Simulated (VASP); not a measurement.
# AgCl: electron bands, by element

AgCl (space group Fm3̄m, No. 225), with a = 5.355 Å. Calculated in VASP with the LDA functional (a plane-wave cutoff of 350 eV and 6 × 6 × 6 k-points). The size of the dots shows how much of each state lies on each element, as shares of the weight projected on atoms.

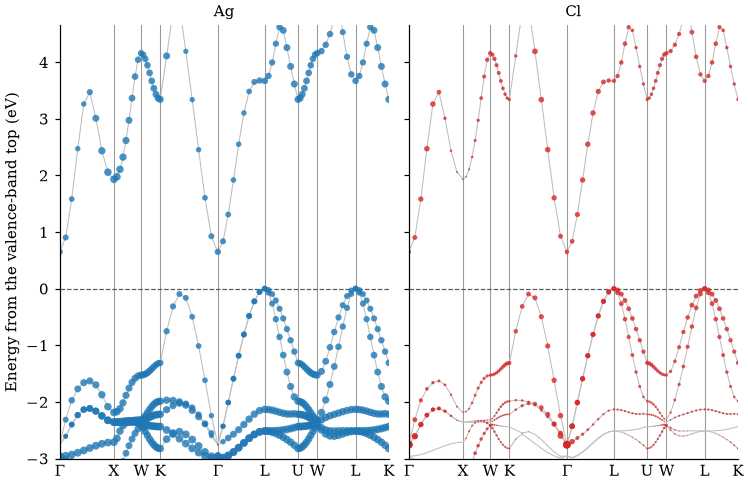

At the valence-band top, at L, 58 % of the weight lies on Ag and 42 % on Cl. At the conduction-band bottom, at Γ, 65 % of the weight lies on Ag and 35 % on Cl. On the lines shown, the highest filled state is at L, the lowest empty one at Γ. That makes an indirect gap of 0.65 eV. Vertical transitions start at 3.17 eV, between Γ and K (about 11 % of the way from Γ). Gaps from LDA tend to fall short of measured ones, often by a third or more. The run leaves out spin–orbit coupling, which splits some of these bands by up to a few tenths of an eV.

Run time: 6.6 s on 4 MPI ranks of Intel Xeon Platinum 8375C at 2.90GHz (Ice Lake), shared host (VASP, SCF and bands, LDA, AgCl, 2 atoms, k-mesh 6×6×6, cutoff 350 eV).
